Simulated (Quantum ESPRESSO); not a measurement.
# Magnetic state of NdPd3 from several starts

Wanted: the moments of NdPd3 and the energy of each order that was tried.

Calculated with Quantum ESPRESSO 7.5; PBE with U = 3.6 eV on Nd f (atomic projectors); plane waves with SSSP 1.3 efficiency PBE potentials, no spin-orbit coupling.

## (1) Set-up

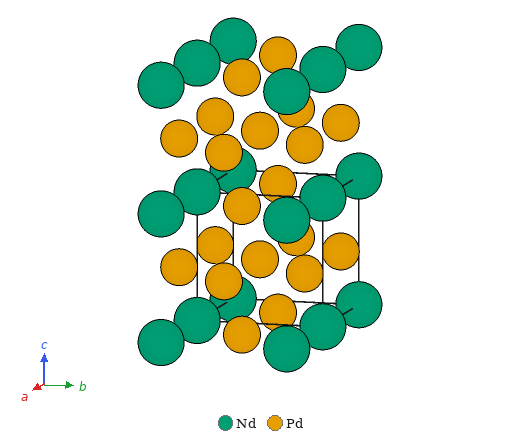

The cell as given, slightly off an axis (neodymium teal, palladium orange). 2×1×2 cells are drawn. Some periodic images of atoms are drawn too.

The cell comes from the Crystallography Open Database.

The settings of this session are cheaper than careful work needs (see the inputs), so it shows what such settings give, not the properties of the crystal.

## (2) Run 1 (ferro +)

The signs are those of the starting moments on the seeded atoms, the atoms that are given a moment.

pw.in reads:

```
&CONTROL
  calculation = 'scf'
  prefix = 'pwscf'
  outdir = './tmp'
  pseudo_dir = './pseudo'
  disk_io = 'nowf'
/
&SYSTEM
  ibrav = 0
  celldm(1) = 8
  nat = 4
  ntyp = 2
  ecutwfc = 60
  ecutrho = 400
  nbnd = 45
  occupations = 'smearing'
  smearing = 'fd'
  degauss = 0.00367493
  nspin = 2
  starting_magnetization(1) = 0.2143
  starting_magnetization(2) = 0
/
&ELECTRONS
  conv_thr = 8d-09
  electron_maxstep = 150
  mixing_beta = 0.3
/
ATOMIC_SPECIES
Nd    144.2420 Nd.paw.z_14.atompaw.wentzcovitch.v1.2.upf
Pd    106.4200 Pd_ONCV_PBE-1.0.oncvpsp.upf
CELL_PARAMETERS alat
   0.9743900330102    0.0000000000000    0.0000000000000
   0.0000000000000    0.9743900330102    0.0000000000000
   0.0000000000000    0.0000000000000    0.9743900330102
ATOMIC_POSITIONS crystal
Nd      0.0000000000    0.0000000000    0.0000000000
Pd      0.0000000000    0.5000000000    0.5000000000
Pd      0.5000000000    0.0000000000    0.5000000000
Pd      0.5000000000    0.5000000000    0.0000000000
K_POINTS automatic
4 4 4 0 0 0
HUBBARD {atomic}
U Nd-4f 3.6000
```

The run is started by

```console
OMP_NUM_THREADS=1 mpirun -n 4 pw.x -nk 4 -in pw.in > pw.out
```

The program printed:

```text
Program PWSCF v.7.5 starts

     file Nd.paw.z_14.atompaw.wentzcovitch.v1.2.upf: wavefunction(s)  6S 0P 5D 0D 0F renormalized
     Message from routine setup:
     using ibrav=0 with symmetry is DISCOURAGED, use correct ibrav instead

     K-points division:     npool     =       4
     Subspace diagonalization in iterative solution of the eigenvalue problem:

     G-vector sticks info
     --------------------
     sticks:   dense  smooth     PW     G-vecs:    dense   smooth      PW
     Sum        1933    1161    349                63989    29711    4801

     Using Slab Decomposition

     bravais-lattice index     =            0
     lattice parameter (alat)  =       8.0000  a.u.
     unit-cell volume          =     473.6619 (a.u.)^3
     number of atoms/cell      =            4
     number of atomic types    =            2
     number of electrons       =        68.00
     number of Kohn-Sham states=           45
     kinetic-energy cutoff     =      60.0000  Ry
     charge density cutoff     =     400.0000  Ry
     scf convergence threshold =      8.0E-09
     mixing beta               =       0.3000
     number of iterations used =            8  plain     mixing
     Exchange-correlation= PBE
                           (   1   4   3   4   0   0   0)
     Hubbard projectors: atomic
     Hubbard parameters of DFT+U (Dudarev formulation) in eV:
     U(Nd-4f) =  3.6000

     Internal variables: lda_plus_u =T, lda_plus_u_kind = 0

     Internal variables: orbital_resolved =F, hub_pot_fix =F, apply_U = F

     celldm(1)=   8.000000  celldm(2)=   0.000000  celldm(3)=   0.000000
     celldm(4)=   0.000000  celldm(5)=   0.000000  celldm(6)=   0.000000

     crystal axes: (cart. coord. in units of alat)
               a(1) = (   0.974390   0.000000   0.000000 )
               a(2) = (   0.000000   0.974390   0.000000 )
               a(3) = (   0.000000   0.000000   0.974390 )

     reciprocal axes: (cart. coord. in units 2 pi/alat)
               b(1) = (  1.026283  0.000000  0.000000 )
               b(2) = (  0.000000  1.026283  0.000000 )
               b(3) = (  0.000000  0.000000  1.026283 )

     PseudoPot. # 1 for Nd read from file:
     Nd.paw.z_14.atompaw.wentzcovitch.v1.2.upf
     Pseudo is Projector augmented-wave + core cor, Zval = 14.0
     Generated using ATOMPAW code
     Shape of augmentation charge: BESSEL
     Using radial grid of 1105 points,  8 beta functions with:
                l(1) =   0
                l(2) =   0
                l(3) =   1
                l(4) =   1
                l(5) =   2
                l(6) =   2
                l(7) =   3
                l(8) =   3
     Q(r) pseudized with 0 coefficients

     PseudoPot. # 2 for Pd read from file:
     Pd_ONCV_PBE-1.0.oncvpsp.upf
     Pseudo is Norm-conserving, Zval = 18.0
     Generated using ONCVPSP code by D. R. Hamann
     Using radial grid of 1410 points,  6 beta functions with:
                l(1) =   0
                l(2) =   0
                l(3) =   1
                l(4) =   1
                l(5) =   2
                l(6) =   2

     atomic species   valence    mass     pseudopotential
     Nd               14.00   144.24200     Nd( 1.00)
     Pd               18.00   106.42000     Pd( 1.00)

     Starting magnetic structure
     atomic species   magnetization
     Nd              0.214
     Pd              0.000

     48 Sym. Ops., with inversion, found

   Cartesian axes

     site n.     atom                  positions (alat units)
         1        Nd     tau(   1) = (   0.0000000   0.0000000   0.0000000  )
         2        Pd     tau(   2) = (   0.0000000   0.4871950   0.4871950  )
         3        Pd     tau(   3) = (   0.4871950   0.0000000   0.4871950  )
         4        Pd     tau(   4) = (   0.4871950   0.4871950   0.0000000  )

     number of k points=    10  Fermi-Dirac smearing, width (Ry)=  0.0037
                       cart. coord. in units 2pi/alat
        k(    1) = (   0.0000000   0.0000000   0.0000000), wk =   0.0156250
        k(    2) = (   0.0000000   0.0000000   0.2565708), wk =   0.0937500
        k(    3) = (   0.0000000   0.0000000  -0.5131415), wk =   0.0468750
        k(    4) = (   0.0000000   0.2565708   0.2565708), wk =   0.1875000
        k(    5) = (   0.0000000   0.2565708  -0.5131415), wk =   0.1875000
        [... 5 further k-points ...]

     Dense  grid:    63989 G-vectors     FFT dimensions: (  50,  50,  50)

     Smooth grid:    29711 G-vectors     FFT dimensions: (  40,  40,  40)

     Generating pointlists ...
     new r_m :   0.2842 (alat units)  2.2737 (a.u.) for type    1
     new r_m :   0.2842 (alat units)  2.2737 (a.u.) for type    2

     Initial potential from superposition of free atoms

     starting charge      67.9928, renormalised to      68.0000

     STARTING HUBBARD OCCUPATIONS:

     =================== HUBBARD OCCUPATIONS ===================
     ------------------------ ATOM    1 ------------------------
     Tr[ns(  1)] (up, down, total) =   3.00000  0.00000  3.00000
     Atomic magnetic moment for atom   1 =   3.00000
     [... lines left out ...]
     Number of occupied Hubbard levels =    3.0000

     Atomic wfc used for Hubbard projectors are NOT orthogonalized

     Starting wfcs are   62 randomized atomic wfcs
     Checking if some PAW data can be deallocated...

     Self-consistent Calculation

     iteration #  1     ecut=    60.00 Ry     beta= 0.30
     Davidson diagonalization with overlap
     ethr =  1.00E-02,  avg # of iterations =  3.2

     =================== HUBBARD OCCUPATIONS ===================
     ------------------------ ATOM    1 ------------------------
     Tr[ns(  1)] (up, down, total) =   2.29552  0.08876  2.38428
     Atomic magnetic moment for atom   1 =   2.20676
     [... lines left out ...]
     Number of occupied Hubbard levels =    2.3843

     total energy              =   -1296.46925327 Ry
     estimated scf accuracy    <       1.01185455 Ry

     total magnetization       =     2.21 Bohr mag/cell
     absolute magnetization    =     2.49 Bohr mag/cell

     iteration #  2     ecut=    60.00 Ry     beta= 0.30
     Davidson diagonalization with overlap
     ethr =  1.49E-03,  avg # of iterations =  3.0

     total energy              =   -1293.74803009 Ry
     estimated scf accuracy    <      68.46275639 Ry

     total magnetization       =     1.72 Bohr mag/cell
     absolute magnetization    =     1.80 Bohr mag/cell

     iteration #  3     ecut=    60.00 Ry     beta= 0.30
     Davidson diagonalization with overlap
     ethr =  1.49E-03,  avg # of iterations =  2.4

     total energy              =   -1296.99810310 Ry
     estimated scf accuracy    <       0.74361722 Ry

     total magnetization       =     2.08 Bohr mag/cell
     absolute magnetization    =     2.40 Bohr mag/cell

     [... further iterations left out ...]

     iteration # 18     ecut=    60.00 Ry     beta= 0.30
     Davidson diagonalization with overlap
     ethr =  1.22E-09,  avg # of iterations =  2.4

     total energy              =   -1297.18096603 Ry
     estimated scf accuracy    <       0.00000055 Ry

     total magnetization       =     3.09 Bohr mag/cell
     absolute magnetization    =     3.17 Bohr mag/cell

     iteration # 19     ecut=    60.00 Ry     beta= 0.30
     Davidson diagonalization with overlap
     ethr =  8.03E-10,  avg # of iterations =  3.0

     total energy              =   -1297.18096623 Ry
     estimated scf accuracy    <       0.00000024 Ry

     total magnetization       =     3.09 Bohr mag/cell
     absolute magnetization    =     3.18 Bohr mag/cell

     iteration # 20     ecut=    60.00 Ry     beta= 0.30
     Davidson diagonalization with overlap
     ethr =  3.46E-10,  avg # of iterations =  2.1

     total energy              =   -1297.18096626 Ry
     estimated scf accuracy    <       0.00000003 Ry

     total magnetization       =     3.09 Bohr mag/cell
     absolute magnetization    =     3.18 Bohr mag/cell

     iteration # 21     ecut=    60.00 Ry     beta= 0.30
     Davidson diagonalization with overlap
     ethr =  4.43E-11,  avg # of iterations =  2.6

     Magnetic moment per site  (integrated on atomic sphere of radius R)
     atom   1 (R=0.284)  charge= 11.2795  magn=  2.9904
     atom   2 (R=0.284)  charge= 16.9224  magn= -0.0045
     atom   3 (R=0.284)  charge= 16.9224  magn= -0.0045
     atom   4 (R=0.284)  charge= 16.9224  magn= -0.0045

     End of self-consistent calculation

     =================== HUBBARD OCCUPATIONS ===================
     ------------------------ ATOM    1 ------------------------
     Tr[ns(  1)] (up, down, total) =   3.08699  0.11068  3.19766
     Atomic magnetic moment for atom   1 =   2.97631
     [... lines left out ...]
     Number of occupied Hubbard levels =    3.1977

     [... lines left out ...]
     the Fermi energy is    18.7620 ev

!    total energy              =   -1297.18096625 Ry
     estimated scf accuracy    <          7.3E-09 Ry
     smearing contrib. (-TS)   =      -0.00072286 Ry
     internal energy E=F+TS    =   -1297.18024340 Ry

     The total energy is F=E-TS. E is the sum of the following terms:
     one-electron contribution =    -282.10655466 Ry
     hartree contribution      =     186.95625081 Ry
     xc contribution           =     -88.90335487 Ry
     ewald contribution        =    -683.39649532 Ry
     Hubbard energy            =       0.02670442 Ry
     one-center paw contrib.   =    -429.75679378 Ry

     total magnetization       =     3.09 Bohr mag/cell
     absolute magnetization    =     3.18 Bohr mag/cell

     convergence has been achieved in  21 iterations

=------------------------------------------------------------------------------=
   JOB DONE.
=------------------------------------------------------------------------------=
```

Elapsed: 49 s, on 4 MPI ranks of AMD EPYC 9R14 (Zen 4), shared host; peak memory 1 GiB.

Spin moment in the atom's sphere by atom:

```csv
atom,spin moment in the atom's sphere (μB)
Nd1,2.99
Pd2,0.00
Pd3,0.00
Pd4,0.00
```

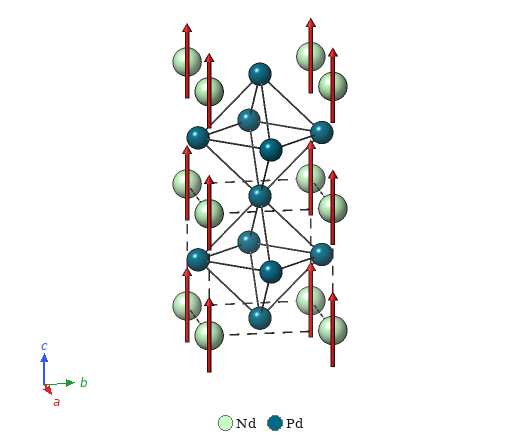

Spin moment in the atom's sphere as arrows, the longest 2.99 μB. Up and down stand for the sign. Arrows give size and sign along the axis of quantisation, drawn up and down the page. 1×1×2 cells are drawn. Some periodic images of atoms are drawn too.

Numbers from this step:

| Item | Value |
| --- | --- |
| smearing term TS | 0.009835 eV |
| magnetization | 3.089 μB |
| absolute magnetization | 3.178 μB |
| final state | ferromagnetic |

[end of part 1 of 3]

[Logs and program files are shortened in this print: banners, set-up blocks, solver, clock and traceback lines can be left out without a mark of their own.]

[Logs are printed without paths, hosts, clocks, repeated set-up lines and the standing remarks that a program may print on its own settings, such as how far it seeks lower states.]

[Hosts, paths, dates, database ids (printed as entryN), source tags and the programs' standing remarks are cut or masked in the printed files.]

[Where a cell is said to come from a database of computed structures, the database is the Materials Project.]
